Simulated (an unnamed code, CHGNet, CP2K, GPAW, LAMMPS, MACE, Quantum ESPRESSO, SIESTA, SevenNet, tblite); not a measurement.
# CP2K on glassy 69SiO2-19Al2O3-6SrO-6Li2O (mol %) (106 atoms): settings against a plane-wave reference

Aim: run glassy 69SiO2-19Al2O3-6SrO-6Li2O (mol %) (106 atoms) in CP2K and see how near its forces come to a plane-wave reference.

Program: CP2K 2026.2. Level of theory: the method is named at each step. Results are calculated unless marked as measured.

**1. Starting point**

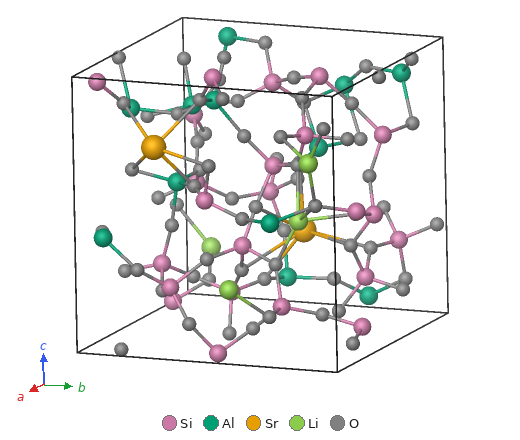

The starting structure, seen slightly off an axis (silicon pink, aluminium teal, strontium orange, lithium green, oxygen grey). Bonds to atoms that aren't drawn are left out. Some periodic images of atoms are drawn too.

The cell holds 106 atoms: 22 Si, 12 Al, 2 Sr, 4 Li and 66 O. Cell: a = 10.593 Å, b = 10.593 Å, c = 10.593 Å, α = 90.0°, β = 90.0°, γ = 90.0°. 106 atoms (22 Si, 12 Al, 2 Sr, 4 Li, 66 O) placed at random at 3.07 g/cm³, melted at 4000 K for 10 ps at fixed volume with the Morse and Coulomb pair potential with partial charges (Pedone, Malavasi, Menziani, Cormack and Segre, J. Phys. Chem. B 110, 11780 (2006)). Quenched from 4000 K to 300 K at 50 K/ps and fixed volume, held 5 ps.

The yardstick, on the same geometry:

* method: Kohn-Sham DFT, PBE, PAW, plane waves (unnamed code); cutoff 420 eV, Γ point, fermi-dirac smearing of 0.05 eV; PAW set soft_2
* r.m.s. force component: 1.347 eV/Å
* longest force: 5.677 eV/Å
* pressure: 6.753 GPa
* gap (highest filled to lowest empty level): 3.279 eV
* SCF cycles: 9
* time: 11 s on 8 threads of Arm Neoverse V1, shared host
* CPU time: 78 s

**2. PBE, DZVP-MOLOPT-SR, 800/50 Ry, OT DIIS**

Method: Kohn-Sham DFT, PBE, GTH-PBE pseudopotentials, Gaussian and plane waves, DZVP-MOLOPT-SR-GTH, orbital transformation.

Contents of input.inp:

```
&GLOBAL
  PROJECT cell
  RUN_TYPE ENERGY_FORCE
  PRINT_LEVEL LOW
&END GLOBAL
&FORCE_EVAL
  METHOD QS
  STRESS_TENSOR ANALYTICAL
  &DFT
    BASIS_SET_FILE_NAME BASIS_MOLOPT
    POTENTIAL_FILE_NAME GTH_POTENTIALS
    &MGRID
      CUTOFF 800
      REL_CUTOFF 50
      NGRIDS 5
    &END MGRID
    &QS
      EPS_DEFAULT 1.0E-12
    &END QS
    &SCF
      SCF_GUESS ATOMIC
      EPS_SCF 1.0E-06
      MAX_SCF 30
      &OT
        MINIMIZER DIIS
        PRECONDITIONER FULL_ALL
        ENERGY_GAP 0.001
      &END OT
      &OUTER_SCF
        EPS_SCF 1.0E-06
        MAX_SCF 8
      &END OUTER_SCF
      &PRINT
        &RESTART OFF
        &END RESTART
      &END PRINT
    &END SCF
    &XC
      &XC_FUNCTIONAL PBE
      &END XC_FUNCTIONAL
    &END XC
    &PRINT
      &MULLIKEN ON
      &END MULLIKEN
      &HIRSHFELD ON
        SHAPE_FUNCTION DENSITY
      &END HIRSHFELD
      &MO_CUBES
        NHOMO 1
        NLUMO 4
        WRITE_CUBE F
      &END MO_CUBES
    &END PRINT
  &END DFT
  &SUBSYS
    &CELL
      A 10.59320 0.00000 0.00000
      B 0.00000 10.59320 0.00000
      C 0.00000 0.00000 10.59320
    &END CELL
    &COORD
      SCALED
      Si 0.74727 0.68179 0.16106
      Si 0.13317 0.38035 0.42581
      Si 0.36192 0.91756 0.71849
      Si 0.75252 0.97896 0.52865
      Si 0.53450 0.56813 0.61881
      Si 0.62049 0.16968 0.25414
      Si 0.27253 0.45919 0.85625
      Si 0.84509 0.47558 0.99851
      Si 0.43804 0.71130 0.93241
      Si 0.87164 0.30778 0.23130
      Si 0.47196 0.92515 0.45376
      Si 0.89451 0.45648 0.56162
      Si 0.67349 0.50362 0.35373
      Si 0.13975 0.09629 0.68531
      Si 0.69056 0.76042 0.77594
      Si 0.36723 0.19812 0.49808
      Si 0.89968 0.05378 0.96424
      Si 0.48555 0.37729 0.13729
      Si 0.66363 0.95442 0.08992
      Si 0.33066 0.08404 0.04943
      Si 0.10738 0.86220 0.27904
      Si 0.38432 0.85015 0.20339
      Al 0.64476 0.24406 0.56034
      Al 0.42138 0.21193 0.78870
      Al 0.22289 0.60926 0.62034
      Al 0.18359 0.46377 0.13236
      Al 0.01407 0.62283 0.80252
      Al 0.64259 0.07034 0.81462
      Al 0.62180 0.38252 0.86153
      Al 0.03506 0.71073 0.04975
      Al 0.96790 0.73817 0.51432
      Al 0.97669 0.09845 0.41846
      Al 0.12773 0.22693 0.97559
      Al 0.14000 0.89848 0.89320
      Sr 0.90923 0.27071 0.74424
      Sr 0.35805 0.60524 0.35086
      Li 0.93398 0.87483 0.73366
      Li 0.99583 0.58671 0.26894
      Li 0.06234 0.11958 0.19048
      Li 0.69913 0.73149 0.46513
      O 0.37242 0.80532 0.82610
      O 0.96561 0.22265 0.30842
      O 0.37587 0.98994 0.16562
      O 0.08958 0.00230 0.34132
      O 0.79713 0.11004 0.86899
      O 0.47986 0.26283 0.57061
      O 0.99024 0.96036 0.87724
      O 0.62162 0.91885 0.48722
      O 0.38560 0.16838 0.94609
      O 0.58644 0.70601 0.88471
      O 0.53488 0.38748 0.99766
      O 0.73457 0.56412 0.07116
      O 0.41470 0.07176 0.44123
      O 0.35059 0.44685 0.15950
      O 0.09972 0.74548 0.89806
      O 0.71468 0.10164 0.61012
[... 46 atom lines left out ...]
      O 0.49852 0.23702 0.18638
      O 0.69879 0.64088 0.30104
      O 0.38515 0.60480 0.59984
      O 0.36551 0.58114 0.90232
    &END COORD
    &KIND Si
      BASIS_SET DZVP-MOLOPT-SR-GTH-q4
      POTENTIAL GTH-PBE-q4
    &END KIND
    &KIND Al
      BASIS_SET DZVP-MOLOPT-SR-GTH-q3
      POTENTIAL GTH-PBE-q3
    &END KIND
    &KIND Sr
      BASIS_SET DZVP-MOLOPT-SR-GTH-q10
      POTENTIAL GTH-PBE-q10
    &END KIND
    &KIND Li
      BASIS_SET DZVP-MOLOPT-SR-GTH-q3
      POTENTIAL GTH-PBE-q3
    &END KIND
    &KIND O
      BASIS_SET DZVP-MOLOPT-SR-GTH-q6
      POTENTIAL GTH-PBE-q6
    &END KIND
  &END SUBSYS
  &PRINT
    &FORCES ON
    &END FORCES
    &STRESS_TENSOR ON
    &END STRESS_TENSOR
  &END PRINT
&END FORCE_EVAL
```

On the command line:

```console
$ OMP_NUM_THREADS=1 mpirun -np 4 cp2k.psmp -i input.inp > output.txt
```

Numbers of over 12 decimals in the logs are rounded to 6 here.

What it wrote:

```text
CP2K| version string:                                       CP2K version 2026.2
 CP2K| Input file name                                                 input.inp
 GLOBAL| Basis set file name                                        BASIS_MOLOPT
 GLOBAL| Potential file name                                      GTH_POTENTIALS
 GLOBAL| Run type                                                   ENERGY_FORCE
 GLOBAL| Total number of message passing processes                             4
 GLOBAL| Number of threads for this process                                    1
 TOTAL NUMBERS AND MAXIMUM NUMBERS
  Total number of            - Atomic kinds:                                   5
                             - Atoms:                                        106
                             - Shell sets:                                   106
                             - Shells:                                       528
                             - Primitive Cartesian functions:                498
                             - Cartesian basis functions:                   1454
                             - Spherical basis functions:                   1352
  Maximum angular momentum of- Orbital basis functions:                        2
                             - Local part of the GTH pseudopotential:          6
                             - Non-local part of the GTH pseudopotential:      3
 SCF PARAMETERS         Density guess:                                    ATOMIC
                        max_scf:                                              30
                        eps_scf:                                        1.00E-06
                        Outer loop SCF in use
                        eps_scf                                         1.00E-06
                        max_scf                                                8
 Extrapolation method: initial_guess
 Number of electrons:                                                        552
[... lines left out ...]
  Step     Update method      Convergence         Total energy    Change
[... lines left out ...]
  Total energy:                                             -1266.322746
[... lines left out ...]
                                         using   7 DIIS vectors
                                         safer DIIS on
  Preconditioner : FULL_ALL            : diagonalization, state selective
  Precond_solver : DEFAULT
  stepsize       :    0.15000000                  energy_gap     :    0.00100000
  eps_taylor     :   0.10000E-15                  max_taylor     :             4
  ----------------------------------- OT ---------------------------------------
  Step     Update method      Convergence         Total energy    Change
[...]
3 OT DIIS     0.15E+00    0.00001107     -1266.3231038680 -5.08E-05
     4 OT DIIS     0.15E+00    0.00000061     -1266.3231056074 -1.74E-06
  *** SCF run converged in     4 steps ***
  Electronic density on regular grids:       -552.0000000000       -0.0000000000
  Core density on regular grids:              551.9999999996       -0.0000000004
  Total charge density on r-space grids:       -0.0000000005
  Total charge density g-space grids:          -0.0000000005
  Overlap energy of the core charge distribution:               1.48773e-06
  Self energy of the core charge distribution:              -3177.036278
  Core Hamiltonian energy:                                    891.598349
  Hartree energy:                                            1311.026595
  Exchange-correlation energy:                               -291.911773
  Total energy:                                             -1266.323106
  outer SCF iter =    2 RMS gradient =   0.61E-06 energy =      -1266.3231056074
  outer SCF loop converged in   2 iterations or   34 steps
 !-----------------------------------------------------------------------------!
                     Mulliken Population Analysis
 #  Atom  Element  Kind  Atomic population                           Net charge
       1     Si       1          3.198509                              0.801491
       2     Si       1          3.249824                              0.750176
       3     Si       1          3.103385                              0.896615
[...]
105     O        5          6.610901                             -0.610901
     106     O        5          6.436237                             -0.436237
 # Total charge                            552.000000                 -0.000000
 !-----------------------------------------------------------------------------!
 !-----------------------------------------------------------------------------!
                           Hirshfeld Charges
  #Atom  Element  Kind  Ref Charge     Population                    Net charge
      1       Si     1       4.000          3.478                         0.522
      2       Si     1       4.000          3.461                         0.539
      3       Si     1       4.000          3.416                         0.584
[...]
105       O      5       6.000          6.312                        -0.312
    106       O      5       6.000          6.266                        -0.266
  Total Charge                                                            0.000
 !-----------------------------------------------------------------------------!
  Eigenvalues of the occupied subspace spin            1
      -1.49312526     -1.46855289     -1.46560247     -1.44159350
      -1.12677469     -1.07841446     -0.63189139     -0.61684235
      -0.61477178     -0.59940063     -0.59488198     -0.59060098
[...]
0.15265939      0.15363738      0.16745601      0.16920391
 Fermi Energy [eV] :    4.604273
  Using OT eigensolver for additional unoccupied orbitals spin            1
  Lowest Eigenvalues of the unoccupied subspace spin            1
 OT| Eigensolver reached convergence in 277 iterations
       0.28524144      0.32375547      0.33150224      0.33581262
 HOMO - LUMO gap [eV] :    3.157542
 ENERGY| Total FORCE_EVAL ( QS ) energy [hartree]          -1266.323106
 FORCES| Atomic forces [hartree/bohr]
 FORCES|   Atom     x               y               z               |f|
 FORCES|      1  1.27893117E-02  2.43656796E-02 -1.97201273E-02   3.38546342E-02
 FORCES|      2  5.10747794E-02  2.15740833E-02  8.40812934E-03   5.60782560E-02
 FORCES|      3  1.82969897E-02  1.86086538E-02  2.45736624E-02   3.58458744E-02
[...]
FORCES|    105  2.08953476E-02  2.96009117E-03 -1.39626542E-02   2.53048098E-02
 FORCES|    106 -1.13683749E-02 -2.93908387E-02  1.24479800E-02   3.38823487E-02
 FORCES| Sum    -1.88262045E-03 -1.16648899E-03  1.24377707E-03
 FORCES| Total atomic force                                       2.54006648E-03
 STRESS| Analytical stress tensor [bar]
 STRESS|                        x                   y                   z
 STRESS|      x        5.62781144808E+04   2.12699171852E+04   2.15449163545E+04
 STRESS|      y        2.12699171852E+04   8.91831987893E+04  -2.15557888306E+04
 STRESS|      z        2.15449163545E+04  -2.15557888306E+04   5.78529959654E+04
 STRESS| 1/3 Trace                                             6.77714364119E+04
```

Banners, paths, timers and routine set-up lines are dropped from the logs unmarked, and long logs keep their key lines alone; longer cuts are marked.

Numbers from this run, and their distance from the reference:

| Property | Result |
| --- | --- |
| r.m.s. force component | 1.364 eV/Å |
| r.m.s. difference of force components | 85.11 meV/Å |
| longest difference of force vectors | 330.9 meV/Å |
| force difference over r.m.s. force | 6.317 % |
| slope of forces against the reference's | 1.011 |
| correlation of force components | 0.9981 |
| gap (highest filled to lowest empty level) | 3.158 eV |
| gap difference | -0.1212 eV |
| pressure | 6.777 GPa |
| pressure difference | 0.0236 GPa |

Length of the force difference by element (eV/Å):

| element | atoms | mean | most |
| --- | --- | --- | --- |
| Al | 12 | 0.12 | 0.24 |
| Li | 4 | 0.073 | 0.089 |
| O | 66 | 0.11 | 0.23 |
| Si | 22 | 0.22 | 0.33 |
| Sr | 2 | 0.12 | 0.14 |

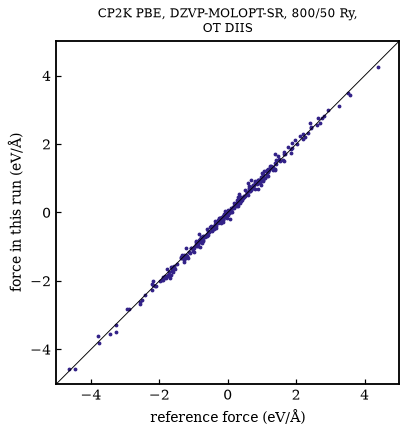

Force components against those of the reference; the line marks equality.

The surroundings of Si7, which bears the longest force, nearest first, numbered as they follow in the input and with coordinates relative to it.

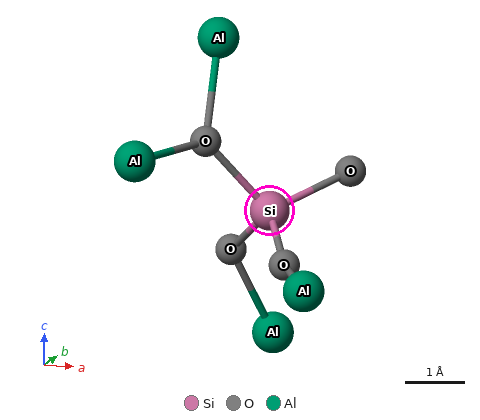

The atoms of the table, within 3.2 Å (arrows a, b, c point along x, y, z); some may hide others; the central atom is ringed.

| atom | x | y | z | distance (Å) | bonds | Hirshfeld charge (e) | Fx | Fy | Fz (eV/Å) |
| --- | --- | --- | --- | --- | --- | --- | --- | --- | --- |
| Si7 | 0.00 | 0.00 | 0.00 | 0.00 | 4 | 0.55 | -0.28 | 4.25 | 3.44 |
| O72 | 0.69 | -1.14 | -0.64 | 1.48 | 2 | -0.32 | 2.22 | -2.82 | -2.83 |
| O61 | -1.00 | 0.83 | -0.93 | 1.60 | 3 | -0.27 | -1.15 | 0.63 | -0.86 |
| O106 | 0.98 | 1.29 | 0.49 | 1.70 | 2 | -0.27 | -0.58 | -1.51 | 0.64 |
| O65 | -0.91 | -0.67 | 1.28 | 1.71 | 3 | -0.25 | -1.29 | -0.64 | -0.42 |
| Al25 | -0.53 | 1.59 | -2.50 | 3.01 | 4 | 0.54 | -1.86 | -1.04 | 0.76 |
| Al26 | -0.94 | 0.05 | 2.92 | 3.07 | 4 | 0.49 | 1.32 | 0.98 | 0.51 |
| Al24 | 1.58 | -2.62 | -0.72 | 3.14 | 4 | 0.49 | -0.18 | -1.25 | 0.24 |
| Al33 | -1.53 | -2.46 | 1.26 | 3.16 | 4 | 0.52 | 2.30 | -0.44 | -0.13 |

Forces lie 6.3 % from the reference's.

**3. PBE, SZV-MOLOPT-SR, 800/50 Ry, TRS4 filter 1e-06, SCF 1e-06**

Method: Kohn-Sham DFT, PBE, GTH-PBE pseudopotentials, Gaussian and plane waves, SZV-MOLOPT-SR-GTH, linear-scaling purification of the density matrix.

Contents of input.inp:

```
&GLOBAL
  PROJECT cell
  RUN_TYPE ENERGY_FORCE
  PRINT_LEVEL LOW
&END GLOBAL
&FORCE_EVAL
  METHOD QS
  STRESS_TENSOR ANALYTICAL
  &DFT
    BASIS_SET_FILE_NAME BASIS_MOLOPT
    POTENTIAL_FILE_NAME GTH_POTENTIALS
    &MGRID
      CUTOFF 800
      REL_CUTOFF 50
      NGRIDS 5
    &END MGRID
    &QS
      EPS_DEFAULT 1.0E-10
      LS_SCF T
    &END QS
    &LS_SCF
      PURIFICATION_METHOD TRS4
      EPS_FILTER 1.0E-06
      EPS_SCF 1.0E-06
      MAX_SCF 60
      S_PRECONDITIONER ATOMIC
      MIXING_FRACTION 0.45
      REPORT_ALL_SPARSITIES F
    &END LS_SCF
    &XC
      &XC_FUNCTIONAL PBE
      &END XC_FUNCTIONAL
    &END XC
    &PRINT
      &MULLIKEN ON
      &END MULLIKEN
    &END PRINT
  &END DFT
  &SUBSYS
    &CELL
      A 10.59320 0.00000 0.00000
      B 0.00000 10.59320 0.00000
      C 0.00000 0.00000 10.59320
    &END CELL
    &COORD
      Si 7.91598 7.22234 1.70614
      Si 1.41070 4.02912 4.51069
      Si 3.83389 9.71990 7.61111
      Si 7.97159 10.37032 5.60010
      Si 5.66207 6.01831 6.55518
      Si 6.57297 1.79745 2.69216
      Si 2.88696 4.86429 9.07043
      Si 8.95221 5.03791 10.57742
      Si 4.64025 7.53494 9.87721
      Si 9.23346 3.26038 2.45021
      Si 4.99957 9.80030 4.80677
      Si 9.47572 4.83558 5.94935
      Si 7.13441 5.33495 3.74713
      Si 1.48040 1.02002 7.25963
      Si 7.31524 8.05528 8.21969
      Si 3.89014 2.09872 5.27626
      Si 9.53049 0.56970 10.21439
      Si 5.14353 3.99671 1.45434
      Si 7.02997 10.11036 0.95254
      Si 3.50275 0.89025 0.52362
[... 82 atom lines left out ...]
      O 5.28092 2.51080 1.97436
      O 7.40242 6.78897 3.18898
      O 4.07997 6.40677 6.35423
      O 3.87192 6.15613 9.55846
    &END COORD
    &KIND Si
      BASIS_SET SZV-MOLOPT-SR-GTH-q4
      POTENTIAL GTH-PBE-q4
    &END KIND
    &KIND Al
      BASIS_SET SZV-MOLOPT-SR-GTH-q3
      POTENTIAL GTH-PBE-q3
    &END KIND
    &KIND Sr
      BASIS_SET SZV-MOLOPT-SR-GTH-q10
      POTENTIAL GTH-PBE-q10
    &END KIND
    &KIND Li
      BASIS_SET SZV-MOLOPT-SR-GTH-q3
      POTENTIAL GTH-PBE-q3
    &END KIND
    &KIND O
      BASIS_SET SZV-MOLOPT-SR-GTH-q6
      POTENTIAL GTH-PBE-q6
    &END KIND
  &END SUBSYS
  &PRINT
    &FORCES ON
    &END FORCES
    &STRESS_TENSOR ON
    &END STRESS_TENSOR
  &END PRINT
&END FORCE_EVAL
```

On the command line:

```console
$ OMP_NUM_THREADS=2 cp2k.psmp -i input.inp > output.txt
```

What it wrote:

```text
CP2K| version string:                                       CP2K version 2026.2
 CP2K| Input file name                                                 input.inp
 GLOBAL| Basis set file name                                        BASIS_MOLOPT
 GLOBAL| Potential file name                                      GTH_POTENTIALS
 GLOBAL| Run type                                                   ENERGY_FORCE
 GLOBAL| Total number of message passing processes                             1
 GLOBAL| Number of threads for this process                                    2
[... lines left out ...]
 Re-scaling the density matrix to get the right number of electrons
[... lines left out ...]
 SCF run converged in     5 steps.
[... lines left out ...]
     106     O        5          6.825671                             -0.825671
 # Total charge                            552.000382                 -0.000382
 !-----------------------------------------------------------------------------!
 ENERGY| Total FORCE_EVAL ( QS ) energy [hartree]          -1258.836662
 FORCES| Atomic forces [hartree/bohr]
 FORCES|   Atom     x               y               z               |f|
 FORCES|      1 -1.88868076E-02  5.46911012E-02 -9.90453448E-03   5.87020260E-02
 FORCES|      2  4.99026914E-02 -9.02757089E-03  1.05998230E-02   5.18086083E-02
 FORCES|      3  6.20876919E-03 -1.06844303E-02  2.51418450E-02   2.80146075E-02
[...]
FORCES|    105 -1.48260390E-02  1.27332373E-02 -2.20162402E-02   2.94391168E-02
 FORCES|    106 -1.77959639E-02 -4.56091546E-02  1.25001370E-02   5.05286527E-02
 FORCES| Sum    -1.97197549E-03 -1.64037157E-03  1.67429236E-03
 FORCES| Total atomic force                                       3.06312930E-03
 STRESS| Analytical stress tensor [bar]
 STRESS|                        x                   y                   z
 STRESS|      x        2.93748913276E+05   1.07506822969E+04   2.09866153703E+04
 STRESS|      y        1.07506822969E+04   3.33118736735E+05  -3.28986204423E+04
 STRESS|      z        2.09866153703E+04  -3.28986204423E+04   2.91304418515E+05
 STRESS| 1/3 Trace                                             3.06057356176E+05
```

Compared with the plane-wave run:

```
r.m.s. force component                          : 2.077 eV/Å
r.m.s. difference of force components           : 1069 meV/Å
longest difference of force vectors             : 3855 meV/Å
force difference over r.m.s. force              : 79.34 %
slope of forces against the reference's         : 1.374
correlation of force components                 : 0.891
pressure                                        : 30.61 GPa
pressure difference                             : 23.85 GPa
energy less the same-level run's                : 0.0538 meV/atom
r.m.s. force difference from the same-level run : 10.31 meV/Å
```

This is a coarse setting, run to see what it loses.

Against the first run (6.3 %), the force difference from the reference is 79 % (5 SCF steps against 34).

[end of part 1 of 3]

[Also dropped from logs without a mark: logging warnings of Python, and SIESTA's first energy breakdown and zero terms.]

[Logs are printed without paths, hosts, clocks, repeated set-up lines and the standing remarks that a program may print on its own settings, such as how far it seeks lower states.]

[Hosts, paths, dates, database ids (printed as entryN), source tags and the programs' standing remarks are cut or masked in the printed files.]

[This study's Quantum ESPRESSO runs used version 7.5.]
